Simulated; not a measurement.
# Bands by layer and vacuum level of bilayer CuTe, part 3 of 4

Aim: the bands that angle-resolved photoemission would see on bilayer CuTe, and the vacuum level.

DFT, PBEsol, plane-wave PAW, default files, scalar-relativistic (the session's first sound run).

So far, work function, upper face (eV): step 3 (relaxing the atoms) 4.59; step 4 (layer-resolved bands, DOS and potential) 4.59.

### 5. With spin–orbit coupling

This step: DFT, PBEsol, plane-wave PAW, default files, with spin-orbit coupling.

Spin–orbit coupling splits and shifts levels of heavy atoms, so the bands are solved again with spinors.

input.yaml

```yaml
crystal:
  lattice:
    - [3.155, 0.0, 0.0]
    - [0.0, 4.092, 0.0]
    - [0.0, 0.0, 25.8332744]
  atoms:
    - { symbol: Te, position: [0.5, 0.5, 0.6965598822] }
    - { symbol: Cu, position: [0.5, 0.0, 0.634798747] }
    - { symbol: Cu, position: [0.0, 0.5, 0.6125611431] }
    - { symbol: Te, position: [0.0, 0.0, 0.5511778202] }
    - { symbol: Te, position: [0.5, 0.5, 0.4488221798] }
    - { symbol: Cu, position: [0.5, 0.0, 0.3874388569] }
    - { symbol: Cu, position: [0.0, 0.5, 0.365201253] }
    - { symbol: Te, position: [0.0, 0.0, 0.3034401178] }
kpoints:
  mp_grid: { grid: [8, 6, 1] }
  band_path:
    path:
      - [0.5, 0.0, 0.0]
      - [0.0, 0.0, 0.0]
      - [0.0, 0.5, 0.0]
      - [0.5, 0.5, 0.0]
      - [0.5, 0.0, 0.0]
    npoints: 15
scf:
  occupations: { method: fermi_dirac, width: 0.02 }
  n_extra_bands: 22
hamiltonian:
  xc: pbesol
  pseudopotentials: { kind: paw_fr }
output:
  forces: true
  write_potential: true
  volumetric_format: []
  fatbands: true
magnetization:
  noncollinear: true
  spin_orbit: true
```

Started as:

```bash
$ dft run input.yaml --threads 8 --pin off --max-ram 20480MiB --backend cpu --events-out ev --progress --plain --runs-dir out
```

Numbers of over 12 decimals in the logs are rounded to 6 here.

What it wrote:

```text
[...]
non-collinear run that drives no moment, with spin-orbit: no starting moment large enough to seed its density (crystal.atoms[].spin), no starting occupations that ask for one, no magnetisation constraint and no magnetic field, so the semilocal B_xc is pinned to zero
Crystal: 8 atoms, lattice volume = 333.514 Å³
Basis set: ecut = 420 eV, 6561 PW (Γ), exchange–correlation on 48×60×360 points (8 copies of the dense FFT grid, shifted against one another)
Bands: 162, of which v1, the nominal top of the filled ones, is band 140 counted from 1 (139 counted from 0)
Symmetry: 8 space group operations + 8 with time reversal
[...]
k-points: 20 of 48
Projection manifold: j_resolved (fully-relativistic pseudo-atomic orbitals)
[...]
SCF iter   1: F=—  HF=-53977.454228 eV  |F-HF|=—  |Δ(HF+E_count)|=         —  Δρ=1.13e-1  dr2=3.00e1  dr2_m=0.00e0 (ungated)  ethr=3.10e-3  |M|=0.00e0 ∫|m|=0.00e0 μB  |m|>n=0.0e0 m-floor=0.0e0 τ_xc=0.0e0  β_m=1.00  ⟨swp⟩=9.8  Hψ=8846  notcnv=0  defer=124
[...]
spin=Noncollinear: LDOS preconditioning applied to the charge; magnetization (m_x, m_y, m_z) channels mix plain (no charge-response kernel on spin).
SCF iter   2: F=—  HF=-53981.791032 eV  |F-HF|=—  |Δ(HF+E_count)|=    4.34e0  Δρ=9.29e-2  dr2=2.49e1  dr2_m=0.00e0 (ungated)  ethr=3.10e-3  |M|=0.00e0 ∫|m|=0.00e0 μB  |m|>n=0.0e0 m-floor=0.0e0 τ_xc=0.0e0  β_m=0.44  ⟨swp⟩=4.0  Hψ=4054  notcnv=0  defer=282
[...]
SCF iter  10: F=-53973.475867 eV  HF=-53973.475867 eV  |F-HF|=2.92e-7  |Δ(HF+E_count)|=   8.31e-7  Δρ=4.30e-6  dr2=4.34e-8  dr2_m=0.00e0 (ungated)  ethr=7.14e-11  |M|=0.00e0 ∫|m|=0.00e0 μB  |m|>n=0.0e0 m-floor=0.0e0 τ_xc=0.0e0  ⟨swp⟩=19.3  Hψ=13454  notcnv=0
SCF 1 converged in 10 iterations: F = -53973.475867 eV  dr2 = 4.34e-8
[...]
SCF converged after 10 iterations
Magnetization: |M| = 0.0000 μB,  M = (+0.0000, +0.0000, +0.0000) μB
Absolute magnetization: 0.0000 μB (∫|m|)
  site 0: m = (+0.0000, +0.0000, +0.0000) μB, |m| = 0.0000 μB  (R = 1.07 Å)
  site 1: m = (+0.0000, +0.0000, +0.0000) μB, |m| = 0.0000 μB  (R = 1.07 Å)
  site 2: m = (+0.0000, +0.0000, +0.0000) μB, |m| = 0.0000 μB  (R = 1.07 Å)
  site 3: m = (+0.0000, +0.0000, +0.0000) μB, |m| = 0.0000 μB  (R = 1.07 Å)
  site 4: m = (+0.0000, +0.0000, +0.0000) μB, |m| = 0.0000 μB  (R = 1.07 Å)
  site 5: m = (+0.0000, +0.0000, +0.0000) μB, |m| = 0.0000 μB  (R = 1.07 Å)
  site 6: m = (+0.0000, +0.0000, +0.0000) μB, |m| = 0.0000 μB  (R = 1.07 Å)
  site 7: m = (+0.0000, +0.0000, +0.0000) μB, |m| = 0.0000 μB  (R = 1.07 Å)
Free energy (F): -53973.475867 eV
[...]
Internal energy: -53973.473079 eV  (E = F + TS)
E sigma→0 (E₀):  -53973.474473 eV
Entropy (-TS):   -0.002789 eV (-0.349 meV/atom)
Fermi energy:    3.773824 eV
[...]
--- Forces (eV/Å), atoms counted from 1 ---
  atom   1  Te     0.00000000     0.00000000     0.11939316
  atom   2  Cu    -0.00000000    -0.00000000     0.06440851
  atom   3  Cu    -0.00000000     0.00000000     0.04549156
  atom   4  Te     0.00000000     0.00000000     0.05923973
  atom   5  Te    -0.00000000    -0.00000000    -0.05923973
  atom   6  Cu     0.00000000    -0.00000000    -0.04549156
  atom   7  Cu     0.00000000     0.00000000    -0.06440851
  atom   8  Te    -0.00000000    -0.00000000    -0.11939316
  max |Σ_I F_I| component: 4.16e-17 eV/Å
--- Band table (eV; the first three rows and the last of 20) ---
  k-point 0: bands = [... 136 lower, 5.3356, 5.3356, 5.7244, 5.7244, 5.8054, 5.8054, 5.9947, 5.9947, ... 18 higher]
  k-point 1: bands = [... 136 lower, 5.5538, 5.5538, 5.8869, 5.8869, 6.3550, 6.3550, 6.6313, 6.6313, ... 18 higher]
  k-point 2: bands = [... 136 lower, 5.9999, 5.9999, 6.0519, 6.0519, 6.3117, 6.3117, 6.4827, 6.4827, ... 18 higher]
  k-point 19: bands = [... 136 lower, 2.2075, 2.2075, 2.2075, 2.2075, 2.3907, 2.3907, 2.3907, 2.3907, ... 18 higher]
```

Elapsed: 8.6 min, on 8 threads of Arm Neoverse N1, shared host; peak memory 6.8 GiB.

Numbers from this step:

* free energy: -53973.4759 eV
* energy at zero smearing: -53973.4745 eV
* smearing term TS: 0.002789 eV
* Fermi energy: 3.774 eV
* work function, upper face: 4.559 eV
* work function, lower face: 4.559 eV

Electronic bands along the path, in eV, zero at the Fermi level; # counts the bands kept:

| point | #43 | #44 | #45 | #46 | #47 | #48 | #49 | #50 |
| --- | --- | --- | --- | --- | --- | --- | --- | --- |
| X | -0.70 | -0.70 | 0.41 | 0.41 | 0.41 | 0.41 | 0.56 | 0.56 |
| Γ | 0.29 | 0.29 | 1.56 | 1.56 | 1.95 | 1.95 | 2.03 | 2.03 |
| Y | -1.70 | -1.70 | 2.30 | 2.30 | 2.30 | 2.30 | 2.76 | 2.76 |
| S | -1.71 | -1.71 | -1.57 | -1.57 | -1.57 | -1.57 | -1.38 | -1.38 |
| X | -0.70 | -0.70 | 0.41 | 0.41 | 0.41 | 0.41 | 0.56 | 0.56 |

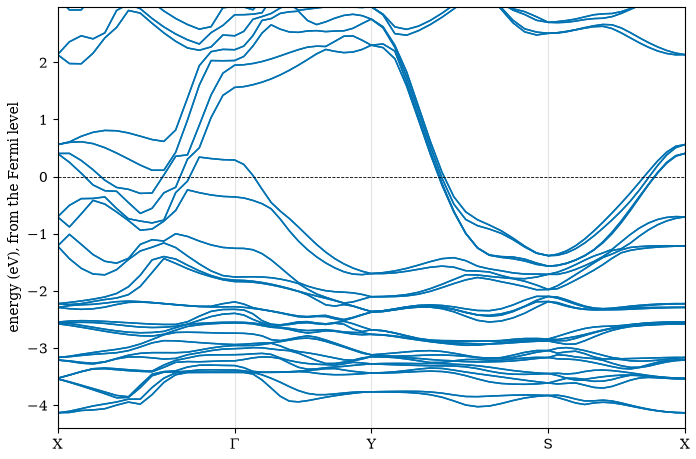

Electronic bands along the path.

The two runs compared:

| quantity | this run | base run | difference |
| --- | --- | --- | --- |
| work function, upper face (eV) | 4.5592 | 4.5919 | -0.0327 |
| work function, lower face (eV) | 4.5592 | 4.5919 | -0.0327 |

One result that differs is the work function, upper face, 4.56 eV against 4.59 eV.

### 6. Z+1 stand-in on atom 1

This step: DFT, PBEsol, plane-wave PAW, default files, scalar-relativistic.

System of this step: Cu16Te15I. The cell holds 32 atoms: 1 I, 15 Te and 16 Cu. Cell: a = 6.310 Å, b = 8.184 Å, c = 25.833 Å, α = 90.0°, β = 90.0°, γ = 90.0°. It derives from CuTe. Regions: L1, 4 atoms (1 I and 3 Te); L2, 4 atoms (4 Cu); L3, 4 atoms (4 Cu); mid, 8 atoms (8 Te); rest, 12 atoms (8 Cu and 4 Te). Vacuum lies along c.

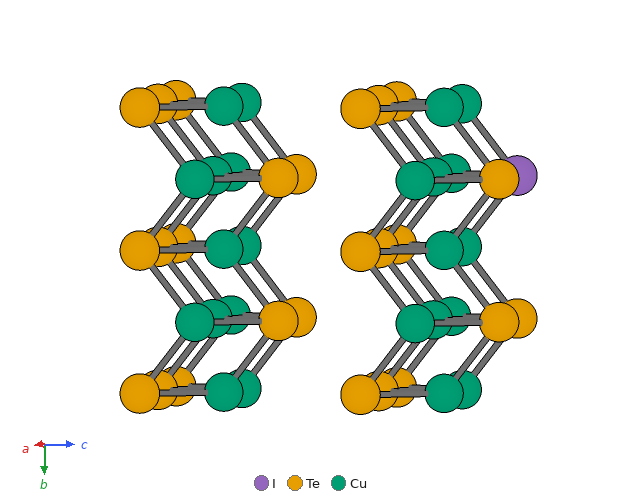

The cell of this step (iodine purple, tellurium orange, copper teal). Some periodic images of atoms are drawn too.

An atom with a screened core hole acts much like the next element, so total energies with that element on different sites give core-level shifts. The cell is repeated 2×2×1 to part the stand-in from its images.

input.yaml

```yaml
crystal:
  lattice:
    - [6.31, 0.0, 0.0]
    - [0.0, 8.184, 0.0]
    - [0.0, 0.0, 25.8332744]
  atoms:
    - { symbol: I, position: [0.25, 0.25, 0.6965598822] }
    - { symbol: Te, position: [0.25, 0.75, 0.6965598822] }
    - { symbol: Te, position: [0.75, 0.25, 0.6965598822] }
    - { symbol: Te, position: [0.75, 0.75, 0.6965598822] }
    - { symbol: Cu, position: [0.25, 0.0, 0.634798747] }
    - { symbol: Cu, position: [0.25, 0.5, 0.634798747] }
    - { symbol: Cu, position: [0.75, 0.0, 0.634798747] }
    - { symbol: Cu, position: [0.75, 0.5, 0.634798747] }
    - { symbol: Cu, position: [0.0, 0.25, 0.6125611431] }
    - { symbol: Cu, position: [0.0, 0.75, 0.6125611431] }
    - { symbol: Cu, position: [0.5, 0.25, 0.6125611431] }
    - { symbol: Cu, position: [0.5, 0.75, 0.6125611431] }
    - { symbol: Te, position: [0.0, 0.0, 0.5511778202] }
    - { symbol: Te, position: [0.0, 0.5, 0.5511778202] }
    - { symbol: Te, position: [0.5, 0.0, 0.5511778202] }
    - { symbol: Te, position: [0.5, 0.5, 0.5511778202] }
    - { symbol: Te, position: [0.25, 0.25, 0.4488221798] }
    - { symbol: Te, position: [0.25, 0.75, 0.4488221798] }
    - { symbol: Te, position: [0.75, 0.25, 0.4488221798] }
    - { symbol: Te, position: [0.75, 0.75, 0.4488221798] }
    - { symbol: Cu, position: [0.25, 0.0, 0.3874388569] }
    - { symbol: Cu, position: [0.25, 0.5, 0.3874388569] }
    - { symbol: Cu, position: [0.75, 0.0, 0.3874388569] }
    - { symbol: Cu, position: [0.75, 0.5, 0.3874388569] }
    - { symbol: Cu, position: [0.0, 0.25, 0.365201253] }
    - { symbol: Cu, position: [0.0, 0.75, 0.365201253] }
    - { symbol: Cu, position: [0.5, 0.25, 0.365201253] }
    - { symbol: Cu, position: [0.5, 0.75, 0.365201253] }
    - { symbol: Te, position: [0.0, 0.0, 0.3034401178] }
    - { symbol: Te, position: [0.0, 0.5, 0.3034401178] }
    - { symbol: Te, position: [0.5, 0.0, 0.3034401178] }
    - { symbol: Te, position: [0.5, 0.5, 0.3034401178] }
kpoints:
  mp_grid: { grid: [4, 4, 1] }
scf:
  occupations: { method: fermi_dirac, width: 0.02 }
  n_extra_bands: 10
hamiltonian:
  xc: pbesol
  pseudopotentials: { kind: paw }
output:
  forces: true
  write_potential: true
  volumetric_format: []
efield:
  axis: 3
  dipole_correction: true
```

What it wrote:

```text
[...]
Crystal: 32 atoms, lattice volume = 1334.057 Å³
Basis set: ecut = 420 eV, 26149 PW (Γ), exchange–correlation on 90×120×360 points (8 copies of the dense FFT grid, shifted against one another)
Bands: 291, of which v1, the nominal top of the filled ones, is band 281 counted from 1 (280 counted from 0)
Symmetry: 4 space group operations
[...]
k-points: 9 of 16
[...]
SCF iter   1: F=—  HF=-216376.065678 eV  |F-HF|=—  |Δ(HF+E_count)|=         —  Δρ=8.63e-3  dr2=8.49e-1  ethr=1.77e-3  p=0.031 e·Å  D=4.27e-3 V/Å  ΔV_dip=-0.11 eV  dr2_dipole=6.81e-2  V_vac-E_F(+/−)=4.32/4.43 eV  ⟨swp⟩=8.4  Hψ=12488  notcnv=0
efield: sawtooth ramp at fractional position 0.9500 (placed from the atoms, in the widest stretch of the axis that holds none; the zero of the levels goes with the place), width 0.1000; the density the first Hamiltonian is built on has a dipole p = 0.031 e·Å; the dipole correction subtracts the counter field D = 4.27e-3 V/Å, which shifts the + side's vacuum level by -0.11 eV against the − side's; the planar-averaged density in the ramp window peaks in size at 1.1e-5 e/Å³
[...]
SCF iter   2: F=—  HF=-216376.387370 eV  |F-HF|=—  |Δ(HF+E_count)|=   3.22e-1  Δρ=1.56e-2  dr2=2.08e0  ethr=1.51e-4  p=0.047 e·Å  D=6.36e-3 V/Å  ΔV_dip=-0.16 eV  dr2_dipole=5.63e-2  V_vac-E_F(+/−)=4.52/4.68 eV  ⟨swp⟩=3.2  Hψ=6497  notcnv=0  defer=27
[...]
SCF iter  10: F=-216375.922018 eV  HF=-216375.922017 eV  |F-HF|=6.35e-7  |Δ(HF+E_count)|=   4.89e-7  Δρ=2.15e-6  dr2=6.83e-8  ethr=1.78e-11  p=0.035 e·Å  D=4.75e-3 V/Å  ΔV_dip=-0.12 eV  dr2_dipole=1.79e-9  V_vac-E_F(+/−)=4.42/4.54 eV  ⟨swp⟩=12.2  Hψ=24360  notcnv=0
SCF 1 converged in 10 iterations: F = -216375.922018 eV  dr2 = 6.83e-8
[...]
SCF converged after 10 iterations
Free energy (F): -216375.922018 eV
[...]
Internal energy: -216375.907683 eV  (E = F + TS)
E sigma→0 (E₀):  -216375.914851 eV
Entropy (-TS):   -0.014335 eV (-0.448 meV/atom)
Fermi energy:    3.834749 eV
Dipole field:    D = 0.004769 V/Å  (p = 0.035159 e·Å, saw-weighted, corrected)
Work function:   Φ+ = 4.4204 eV   Φ− = 4.5436 eV
Levels:          The Fermi level and band energies are counted from a zero that moves with the ramp; work functions are not
[...]
--- Forces (eV/Å), atoms counted from 1 ---
  atom   1  I      0.00000000    -0.00000000     0.64963936
  atom   2  Te     0.00000000    -0.00000000     0.18623891
  atom   3  Te     0.00000000     0.00000000    -0.16487287
  atom   4  Te     0.00000000     0.00000000     0.08597193
  atom   5  Cu     0.00000000    -0.28300277    -0.18501796
  atom   6  Cu    -0.00000000     0.28300277    -0.18501796
  atom   7  Cu    -0.00000000     0.05386705     0.07402299
  atom   8  Cu     0.00000000    -0.05386705     0.07402299
  atom   9  Cu    -0.24226868     0.00000000    -0.16965757
  atom  10  Cu    -0.06502054     0.00000000     0.04727106
  atom  11  Cu     0.24226868    -0.00000000    -0.16965757
  atom  12  Cu     0.06502054    -0.00000000     0.04727106
  atom  13  Te     0.08480333     0.06483477     0.22445255
  atom  14  Te     0.08480333    -0.06483477     0.22445255
  atom  15  Te    -0.08480333     0.06483477     0.22445255
  atom  16  Te    -0.08480333    -0.06483477     0.22445255
  atom  17  Te    -0.00000000    -0.00000000    -0.07478802
  atom  18  Te    -0.00000000    -0.00000000    -0.08891639
  atom  19  Te     0.00000000     0.00000000    -0.10357911
  atom  20  Te     0.00000000    -0.00000000    -0.08948115
  atom  21  Cu     0.00000000    -0.00303829    -0.03931340
  atom  22  Cu    -0.00000000     0.00303829    -0.03931340
  atom  23  Cu     0.00000000     0.00244139    -0.02437084
  atom  24  Cu     0.00000000    -0.00244139    -0.02437084
  atom  25  Cu     0.00349020     0.00000000    -0.03548283
  atom  26  Cu     0.00657267    -0.00000000    -0.04110534
  atom  27  Cu    -0.00349020     0.00000000    -0.03548283
  atom  28  Cu    -0.00657267     0.00000000    -0.04110534
  atom  29  Te     0.03014818    -0.00392007    -0.13768584
  atom  30  Te     0.03014818     0.00392007    -0.13768584
  atom  31  Te    -0.03014818    -0.00392007    -0.13768584
  atom  32  Te    -0.03014818     0.00392007    -0.13768584
  max |Σ_I F_I| component: 2.83e-5 eV/Å
--- Band table (eV; the first three rows and the last of 9) ---
  k-point 0: bands = [... 277 lower, 4.2432, 4.2464, 4.3603, 5.1570, 5.5823, 5.6082, 5.8695, 5.8836, ... 6 higher]
  k-point 1: bands = [... 277 lower, 3.7376, 3.7877, 3.8748, 5.2255, 5.7074, 5.8814, 6.0308, 6.0333, ... 6 higher]
  k-point 2: bands = [... 277 lower, 3.1674, 3.1697, 3.1933, 5.3021, 5.9219, 5.9957, 6.0081, 6.2595, ... 6 higher]
  k-point 8: bands = [... 277 lower, 2.8567, 2.8865, 2.8912, 3.2508, 3.2996, 3.3317, 3.3549, 3.6739, ... 6 higher]
```

Elapsed: 3.2 min, on 8 threads; peak memory 12 GiB.

Numbers from this step:

```yaml
free_energy: -216375.9220 eV
energy_at_zero_smearing: -216375.9149 eV
smearing_term_ts: 0.01433 eV
fermi_energy: 3.835 eV
symmetry_operations: 4
```

(Continued in part 4 of 4.)

[Logs are printed without paths, hosts, clocks, repeated set-up lines and the standing remarks that a program may print on its own settings, such as how far it seeks lower states.]

[Hosts, paths, dates, database ids (printed as entryN), source tags and the programs' standing remarks are cut or masked in the printed files.]

[Maps of the electrostatic potential energy from the program leave out the sawtooth potential of an applied field or a dipole correction, so their vacuum need not be flat; work functions include it.]
